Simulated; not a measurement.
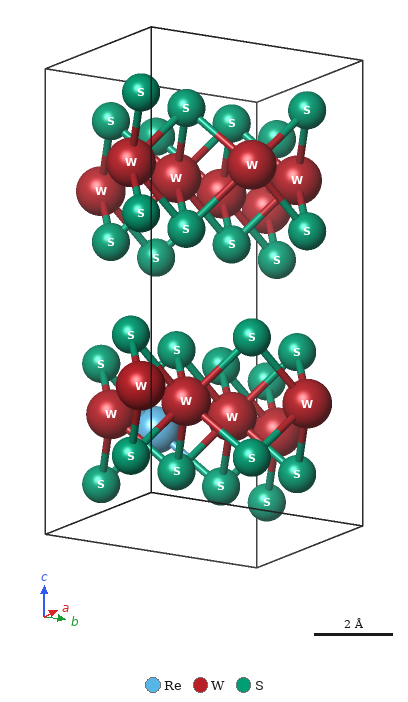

Fig. 1: The input geometry (ball-and-stick view of the cell of the calculation, seen at an oblique angle). An atom can appear more than once, as a periodic image.

**Geometry relaxation of ReW₁₃S₂₈ (part 1 of 3)**

System: ReW₁₃S₂₈ (defect cell, 42 atoms in the cell).
Method: DFT PBE+D3(BJ), scalar-relativistic, plane waves, PAW, spin-polarised.

The structure derives from a Materials Project entry. It belongs to a series of runs on one base structure; here: Re on a W site (d), charge +0, atoms relaxed at the host's cell, started again with a moment of 3 μB.

### Input file
```yaml
crystal:
  lattice:
    - [7.8852666567, 2.731536496, 0.0]
    - [-1.5770533314, -8.1946094884, 0.0]
    - [0.0, 0.0, -12.1445021927]
  atoms:
    - { symbol: Re, position: [0.0952380952, 0.4761904762, 0.25], spin: 3.0 }
    - { symbol: W, position: [0.5253351472, 0.6198273932, 0.25] }
    - { symbol: W, position: [0.2390324073, 0.1907093175, 0.25] }
    - { symbol: W, position: [0.9516011783, 0.7626506112, 0.25] }
    - { symbol: W, position: [0.6659626244, 0.3323961641, 0.25] }
    - { symbol: W, position: [0.3807192539, 0.905465947, 0.25] }
    - { symbol: W, position: [0.8087779603, 0.0460934242, 0.25] }
    - { symbol: W, position: [0.3330970693, 0.6663877231, 0.75] }
    - { symbol: W, position: [0.7619047619, 0.8095238095, 0.75] }
    - { symbol: W, position: [0.4764697773, 0.3815304776, 0.75] }
    - { symbol: W, position: [0.1898980938, 0.9520821569, 0.75] }
    - { symbol: W, position: [0.9050408483, 0.5238522034, 0.75] }
    - { symbol: W, position: [0.6193464146, 0.0949587941, 0.75] }
    - { symbol: W, position: [0.047576368, 0.2383315021, 0.75] }
    - { symbol: S, position: [0.0952380952, 0.4761904762, 0.8798620993] }
    - { symbol: S, position: [0.523805663, 0.6191524841, 0.8798989792] }
    - { symbol: S, position: [0.2382389342, 0.1907018482, 0.8797257739] }
    - { symbol: S, position: [0.9522760874, 0.7617960361, 0.8798989792] }
    - { symbol: S, position: [0.6667486282, 0.3331896372, 0.8797257739] }
    - { symbol: S, position: [0.3807267232, 0.9046799432, 0.8797257739] }
    - { symbol: S, position: [0.8096325354, 0.0476229084, 0.8798989792] }
    - { symbol: S, position: [0.3314183972, 0.6653351572, 0.3792085434] }
    - { symbol: S, position: [0.7619047619, 0.8095238095, 0.380982713] }
    - { symbol: S, position: [0.4766866375, 0.3815521623, 0.380047363] }
    - { symbol: S, position: [0.1898764091, 0.9522773323, 0.380047363] }
    - { symbol: S, position: [0.9060934142, 0.5232260972, 0.3792085434] }
    - { symbol: S, position: [0.6191512391, 0.094741934, 0.380047363] }
    - { symbol: S, position: [0.0482024743, 0.2400101742, 0.3792085434] }
    - { symbol: S, position: [0.0952380952, 0.4761904762, 0.6201379007] }
    - { symbol: S, position: [0.523805663, 0.6191524841, 0.6201010208] }
    - { symbol: S, position: [0.2382389342, 0.1907018482, 0.6202742261] }
    - { symbol: S, position: [0.9522760874, 0.7617960361, 0.6201010208] }
    - { symbol: S, position: [0.6667486282, 0.3331896372, 0.6202742261] }
    - { symbol: S, position: [0.3807267232, 0.9046799432, 0.6202742261] }
    - { symbol: S, position: [0.8096325354, 0.0476229084, 0.6201010208] }
    - { symbol: S, position: [0.3314183972, 0.6653351572, 0.1207914566] }
    - { symbol: S, position: [0.7619047619, 0.8095238095, 0.119017287] }
    - { symbol: S, position: [0.4766866375, 0.3815521623, 0.119952637] }
    - { symbol: S, position: [0.1898764091, 0.9522773323, 0.119952637] }
    - { symbol: S, position: [0.9060934142, 0.5232260972, 0.1207914566] }
    - { symbol: S, position: [0.6191512391, 0.094741934, 0.119952637] }
    - { symbol: S, position: [0.0482024743, 0.2400101742, 0.1207914566] }
  host:
    lattice:
      - [3.1541066627, 0.0, 0.0]
      - [-1.5770533313, 2.7315364961, 0.0]
      - [0.0, 0.0, 12.1445021927]
    atoms:
      - { symbol: W, position: [0.3333333333, 0.6666666667, 0.75] }
      - { symbol: W, position: [0.6666666667, 0.3333333333, 0.25] }
      - { symbol: S, position: [0.3333333333, 0.6666666667, 0.1203349421] }
      - { symbol: S, position: [0.6666666667, 0.3333333333, 0.6203349421] }
      - { symbol: S, position: [0.3333333333, 0.6666666667, 0.3796650579] }
      - { symbol: S, position: [0.6666666667, 0.3333333333, 0.8796650579] }
basis:
  ecutwfc: 420
  xc_grid: 2
kpoints:
  mp_grid: { grid: [2, 2, 2], shift: [0.0, 0.0, 0.0] }
hamiltonian:
  xc: pbe
  dispersion: d3bj
scf:
  occupations: { method: gaussian, width: 0.01 }
output:
  forces: true
  stress: false
  eigenvalues: true
  populations: true
  charged_corrections:
    defect_position: [0.0952381, 0.47619048, 0.25]
    epsilon: [[14.1706, 0.0, 0.0], [0.0, 14.1706, 0.0], [0.0, 0.0, 6.6541]]
  write_density: true
  write_potential: true
  elf: true
  volumetric_format: npy
magnetization:
  spin_polarized: true
relax:
  adjacent_minimum: "off"
  f_tol: 0.025
  max_steps: 45
```

Launch command:
```bash
dft run input.yaml --threads 4 --pin off --max-ram 10240MiB --backend cpu --events-out ev --progress --plain --runs-dir out
```

### The program's output
```
Engine: dft, x86_64-unknown-linux-gnu
Pseudopotentials: kind: paw
Pseudopotential: Re, paw, valence charge 15, recommended cutoff 420 eV (normal), Re.paw
Pseudopotential: W, paw, valence charge 14, recommended cutoff 420 eV (normal), W.paw
Pseudopotential: S, paw, valence charge 6, recommended cutoff 420 eV (normal), S.paw
Functional definition: PBE
  parameter kappa = 0.804
  parameter beta = 0.06672455060314922
  exchange = pbe_x(kappa = kappa, mu = beta*pi^2/3)
  correlation = pbe_c(beta = beta)
Crystal: 42 atoms, lattice volume = 732.422 Å³
Basis set: ecut = 420 eV, 14321 PW (Γ), exchange–correlation on 120×120×180 points (8 copies of the dense FFT grid, shifted against one another)
Bands: 226, of which v1, the nominal top of the filled ones, is band 183 counted from 1 (182 counted from 0)
Symmetry: 6 space group operations
Space group: P-6 (ITA 174), of the structure as read, at distance tolerance 9.0e-5 Å
Magnetic group: BNS 174.133 (UNI 1363), of the structure as read, at distance tolerance 9.0e-5 Å
k-points: 4 of 8
Non-local potential: Re, projectors of the file, l = 0: 3, l = 1: 2, l = 2: 2, l = 3: 1
Non-local potential: W, projectors of the file, l = 0: 3, l = 1: 2, l = 2: 2, l = 3: 1
Non-local potential: S, projectors of the file, l = 0: 2, l = 1: 2, l = 2: 2
PAW form: soft (Blöchl's): semilocal exchange-correlation on the pseudo side does not see the compensation charge
PAW one-centre angular grid: Re, 590 points (default); XC on 64 Gauss nodes
PAW one-centre angular grid: W, 590 points (default); XC on 64 Gauss nodes
PAW one-centre angular grid: S, 110 points (default); XC on 64 Gauss nodes
Starting moments: Σ|m| = 3 μB on 1 of 42 sites
Initial wavefunctions: pseudopotential atomic-orbital guess
Functional: x = pbe(κ = 0.804, μ = 0.2195149727645171), c = pbe(β = 0.06672455060314922)
SCF iter   1: F=—  HF=-171183.925209 eV  |F-HF|=—  |Δ(HF+E_count)|=         —  Δρ=2.89e-2 (↑2.46e-2 ↓2.89e-2)  dr2=3.53e1  dr2_m=3.64e-1  M=1.351 μB ∫|m|=2.082 μB  β_m=0.30  ethr=3.10e-3  ⟨swp⟩=6.0  Hψ=6750  notcnv=0  defer=60
Mixer restart at iter 1: flushing history
preconditioner: auto → Resta (q_TF=auto, 2.429 Å⁻¹)  ε∞=7.2  [insulator: Δε(μ)=0.080 eV  Ē_g=8.754 eV  σ=0.010 eV  W_gap=0.59  n_scr=182 (ndim 8)  ℏωp=21.8 eV  f_vac=0.000  D(μ)=21.22/eV (n_scr^D=134)  ε∞_Penn≈7.2]
spin=Collinear: Resta preconditioning applied to the charge; magnetization (m = ρ↑ − ρ↓) channel mixes plain (no charge-response kernel on spin).
SCF iter   2: F=—  HF=-171180.336950 eV  |F-HF|=—  |Δ(HF+E_count)|=    3.59e0  Δρ=1.91e-2 (↑1.61e-2 ↓1.91e-2)  dr2=1.33e1  dr2_m=2.76e-1  M=1.000 μB ∫|m|=1.903 μB  β_m=0.51  ethr=3.10e-3  ⟨swp⟩=3.2  Hψ=2858  notcnv=0  defer=300
SCF iter   3: F=—  HF=-171178.291047 eV  |F-HF|=—  |Δ(HF+E_count)|=    2.05e0  Δρ=6.59e-3 (↑6.59e-3 ↓6.07e-3)  dr2=1.22e0  dr2_m=7.90e-2  M=1.000 μB ∫|m|=1.521 μB  β_m=0.65  ethr=3.10e-3  ⟨swp⟩=2.8  Hψ=2706  notcnv=0  defer=298
SCF iter   4: F=—  HF=-171178.407127 eV  |F-HF|=—  |Δ(HF+E_count)|=   1.16e-1  Δρ=2.95e-3 (↑2.95e-3 ↓1.87e-3)  dr2=1.34e-1  dr2_m=2.28e-2  M=1.000 μB ∫|m|=1.276 μB  β_m=0.82  ethr=3.34e-4  ⟨swp⟩=3.1  Hψ=3232  notcnv=0  defer=289
SCF iter   5: F=—  HF=-171178.549618 eV  |F-HF|=—  |Δ(HF+E_count)|=         —  Δρ=2.97e-3 (↑2.86e-3 ↓2.97e-3)  dr2=4.61e-2  dr2_m=5.19e-2  M=0.510 μB ∫|m|=0.629 μB  β_m=0.82  ethr=3.66e-5  ⟨swp⟩=3.0  Hψ=3325  notcnv=0  defer=289
SCF iter   6: F=—  HF=-171178.545916 eV  |F-HF|=—  |Δ(HF+E_count)|=   3.70e-3  Δρ=1.02e-3 (↑7.22e-4 ↓1.02e-3)  dr2=2.28e-2  dr2_m=3.61e-3  M=0.485 μB ∫|m|=0.529 μB  β_m=0.90  ethr=1.26e-5  ⟨swp⟩=3.0  Hψ=3381  notcnv=0  defer=289
SCF iter   7: F=—  HF=-171178.548349 eV  |F-HF|=—  |Δ(HF+E_count)|=   2.43e-3  Δρ=6.84e-4 (↑6.76e-4 ↓6.84e-4)  dr2=1.52e-2  dr2_m=1.90e-3  M=0.363 μB ∫|m|=0.396 μB  β_m=0.81  ethr=6.24e-6  ⟨swp⟩=3.0  Hψ=3072  notcnv=0  defer=289
SCF iter   8: F=—  HF=-171178.547683 eV  |F-HF|=—  |Δ(HF+E_count)|=   6.66e-4  Δρ=5.06e-4 (↑5.03e-4 ↓5.06e-4)  dr2=3.40e-3  dr2_m=1.41e-3  M=0.273 μB ∫|m|=0.302 μB  β_m=0.70  ethr=4.17e-6  ⟨swp⟩=2.0  Hψ=2133  notcnv=0  defer=289
SCF iter   9: F=—  HF=-171178.547346 eV  |F-HF|=—  |Δ(HF+E_count)|=   3.37e-4  Δρ=2.25e-4 (↑2.25e-4 ↓2.20e-4)  dr2=1.41e-4  dr2_m=3.10e-4  M=0.249 μB ∫|m|=0.270 μB  β_m=0.85  ethr=9.32e-7  ⟨swp⟩=2.0  Hψ=2887  notcnv=0  defer=289
SCF iter  10: F=—  HF=-171178.547429 eV  |F-HF|=—  |Δ(HF+E_count)|=   8.22e-5  Δρ=1.26e-4 (↑1.17e-4 ↓1.26e-4)  dr2=2.27e-4  dr2_m=8.01e-5  M=0.218 μB ∫|m|=0.228 μB  β_m=0.72  ethr=3.85e-8  ⟨swp⟩=3.0  Hψ=3980  notcnv=0  defer=289
SCF iter  11: F=—  HF=-171178.547412 eV  |F-HF|=—  |Δ(HF+E_count)|=   1.66e-5  Δρ=4.77e-5 (↑4.01e-5 ↓4.77e-5)  dr2=1.67e-5  dr2_m=1.13e-5  M=0.227 μB ∫|m|=0.237 μB  β_m=0.64  ethr=3.85e-8  ⟨swp⟩=2.0  Hψ=3209  notcnv=0  defer=289
SCF iter  12: F=—  HF=-171178.547412 eV  |F-HF|=—  |Δ(HF+E_count)|=   9.76e-8  Δρ=5.90e-6 (↑5.90e-6 ↓5.75e-6)  dr2=7.89e-7  dr2_m=1.02e-7  M=0.233 μB ∫|m|=0.244 μB  β_m=0.80  ethr=4.58e-9  ⟨swp⟩=2.0  Hψ=3269  notcnv=0  defer=289
SCF iter  13: F=-171178.547413 eV  HF=-171178.547413 eV  |F-HF|=4.57e-9  |Δ(HF+E_count)|=   4.16e-7  Δρ=3.03e-6 (↑2.31e-6 ↓3.03e-6)  dr2=1.78e-7  dr2_m=2.08e-8  M=0.232 μB ∫|m|=0.243 μB  ethr=2.16e-10  ⟨swp⟩=14.6  Hψ=15651  notcnv=0
SCF 1 converged in 13 iterations: F = -171178.547413 eV  dr2 = 1.78e-7
  greatest PAW one-centre occupation: 1.000 electrons in one spin orbital (limit 2), on the Re atom at site 0 (counted from 0), in its partial waves of l = 0
relax step   1: F+E_penalty+E_count = -171178.54741258 eV  Δ(F+E_penalty+E_count) = +0.000e0 eV  max|allowed force component| = 1.345e-2 eV/Å  Δτ_max = 0.0000 Å  (13 SCF iters, dr2 threshold 1.56e-5 eV, accepted)
Initial density: handed on by an earlier stage of this run
Starting moments: Σ|m| = 3 μB on 1 of 42 sites; this step starts from the density that it was given
Initial wavefunctions: those handed on with the density
iter 1 solved again at ethr=4.71e-11 eV; its pass at ethr=3.10e-3 eV (dr2=1.72e-7 eV) is discarded
SCF iter   1: F=—  HF=-171178.547413 eV  |F-HF|=—  |Δ(HF+E_count)|=         —  Δρ=3.12e-6 (↑2.51e-6 ↓3.12e-6)  dr2=1.71e-7  dr2_m=2.64e-8  M=0.232 μB ∫|m|=0.243 μB  β_m=0.65  ethr=4.71e-11  ⟨swp⟩=1.0  Hψ=4224  notcnv=0
preconditioner: auto → Kerker (q_TF=auto, 2.279 Å⁻¹)  [metal: Δε(μ)=0.013 eV  Ē_g=8.419 eV  σ=0.010 eV  W_gap=0.49  n_scr=134 (ndim 8)  ℏωp=21.8 eV  f_vac=0.009  D(μ)=20.99/eV (n_scr^D=134)]
spin=Collinear: Kerker preconditioning applied to the charge; magnetization (m = ρ↑ − ρ↓) channel mixes plain (no charge-response kernel on spin).
SCF iter   2: F=—  HF=-171178.547413 eV  |F-HF|=—  |Δ(HF+E_count)|=   4.97e-8  Δρ=1.46e-6 (↑1.46e-6 ↓1.44e-6)  dr2=5.10e-8  dr2_m=6.94e-9  M=0.232 μB ∫|m|=0.243 μB  β_m=0.64  ethr=4.69e-11  ⟨swp⟩=2.0  Hψ=2428  notcnv=0
iter 3 did not close the SCF: its close was put off for a magnetic moment that had not settled (scf_convergence_deferred on its scf_iter line)
SCF iter   3: F=-171178.547413 eV  HF=-171178.547413 eV  |F-HF|=7.39e-9  |Δ(HF+E_count)|=   1.98e-8  Δρ=8.50e-7 (↑7.33e-7 ↓8.50e-7)  dr2=2.34e-8  dr2_m=1.49e-9  M=0.232 μB ∫|m|=0.243 μB  β_m=0.82  ethr=1.40e-11  ⟨swp⟩=6.0  Hψ=10263  notcnv=0
SCF iter   4: F=-171178.547413 eV  HF=-171178.547413 eV  |F-HF|=1.86e-9  |Δ(HF+E_count)|=   1.49e-8  Δρ=2.30e-7 (↑2.30e-7 ↓2.27e-7)  dr2=4.09e-9  dr2_m=3.35e-11  M=0.232 μB ∫|m|=0.243 μB  ethr=6.40e-12  ⟨swp⟩=5.8  Hψ=10329  notcnv=0
the starting moments were not kept: the SCF closed with an absolute magnetisation of 2.4e-1 μB, where they sum to 3 μB in size (1 site). That is at most 0.1 of that sum.
SCF 2 converged in 4 iterations: F = -171178.547413 eV  dr2 = 4.09e-9
relax step   2: F+E_penalty+E_count = -171178.54741266 eV  Δ(F+E_penalty+E_count) = -8.647e-8 eV  max|allowed force component| = 1.346e-2 eV/Å  Δτ_max = 0.0000 Å  (4 SCF iters, accepted)
```

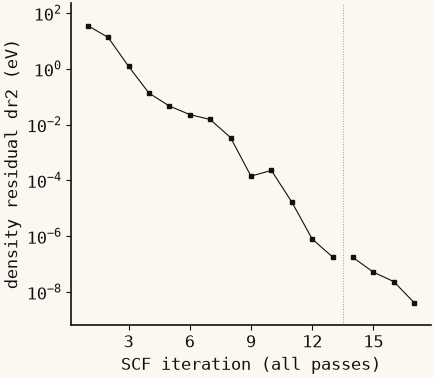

Fig. 2: Convergence of the self-consistent field: density residual dr2 against the SCF iteration. The dotted lines part the SCF passes of the relaxation: geometry steps, rejected trials and re-solves on a re-selected basis. The passes take 13 and 4 iterations.

```
SCF converged after 4 iterations
Magnetization: 0.2325 μB (182.6162 up, 182.3838 down)
Absolute magnetization: 0.2434 μB (∫|ρ↑−ρ↓|, with the PAW one-centre terms)
Spin contamination: 0.0002 ħ² per cell (⟨S²⟩ above its minimum at these occupations)
Per-site moments (μB) at R_I (Å): [(0.04452138116085242, 0.987184872573989), (0.00924968936233988, 0.9939198187735165), (0.006511589946863082, 0.9938943841916028), (0.009249689362339787, 0.9939198187735168), (0.006511589946863079, 0.9938943841916019), (0.006511589946863057, 0.9938943841916023), (0.009249689362339835, 0.9939198187735165), (0.005795162995843459, 0.9930834553654327), (0.00492233157087041, 0.9937616094038587), (0.0021266717301354405, 0.9928769101204723), (0.002126671730135289, 0.992876910120472), (0.005795162995843294, 0.9930834553654332), (0.002126671730135275, 0.992876910120472), (0.005795162995843286, 0.9930834553654327), (0.0005837852095248229, 0.9930834553654332), (0.00016291442155353628, 0.9928769101204725), (0.00031900788320567684, 0.9937709664759328), (0.00016291442155349557, 0.9928769101204721), (0.00031900788320572346, 0.9937709664759328), (0.0003190078832056308, 0.9937709664759325), (0.00016291442155344472, 0.9928769101204721), (0.0025544084631308147, 0.987184872573989), (0.0012384071340124782, 0.9941616568684163), (0.0005355249918483203, 0.9938943841916019), (0.0005355249918481501, 0.9938943841916028), (0.00255440846313079, 0.9871848725739892), (0.0005355249918481605, 0.9938943841916023), (0.002554408463130757, 0.987184872573989), (0.0005837852095246654, 0.9930834553654327), (0.00016291442155342398, 0.9928769101204723), (0.0003190078832055789, 0.9937709664759322), (0.00016291442155335083, 0.992876910120472), (0.00031900788320560674, 0.9937709664759322), (0.00031900788320552055, 0.993770966475932), (0.00016291442155334362, 0.992876910120472), (0.002554408463131042, 0.987184872573989), (0.0012384071340127251, 0.9941616568684164), (0.0005355249918484867, 0.9938943841916019), (0.0005355249918483794, 0.9938943841916028), (0.0025544084631309405, 0.9871848725739892), (0.0005355249918483574, 0.9938943841916023), (0.002554408463130967, 0.987184872573989)]
Free energy (F): -171178.547413 eV
Harris-Foulkes:  -171178.547413 eV  (|F-HF|=1.86e-9)
Internal energy: -171178.546364 eV  (E = F + TS)
E sigma→0 (E₀):  -171178.546889 eV
Entropy (-TS):   -0.001048 eV (-0.025 meV/atom)
Fermi energy:    13.090035 eV
--- Per-component energies (eV) ---
  E_band       = -2529.713221
  E_kinetic    = 9427.844037
  E_local      = -23898.572558  (includes V_loc(G=0)·N_el)
  E_nonlocal   = 853.095848
  E_hartree    = 9439.439708
  E_xc         = -6611.027679
  E_vxc        = -5881.322603  (∫ρ·V_xc dr)
  E_paw        = -136780.644775  (= ΣΔE_a)
  E_vpaw       = -1909.636322  (= ΣTr[D̂ρ^β])
  E_aug_tail   = -0.000864  (compensation charges beyond the density's cutoff)
  E_ewald      = -23590.476437
  E_disp       = -18.203644  (pairwise vdW)
  E_smearing   = -0.001048  (= −TS)
  E_closure    = 0.000000  (closes the sum)
  Σ components = -171178.547413   (vs F -171178.547413, Δ=0.00e0)
```

A run of the PBE+D3(BJ) relaxation behind this (42 atoms in its input) took 1.8 min of wall time on 4 threads of Arm Neoverse V1, with a peak memory of 3.5 GiB. The machine was shared with other jobs. The program was a development build.
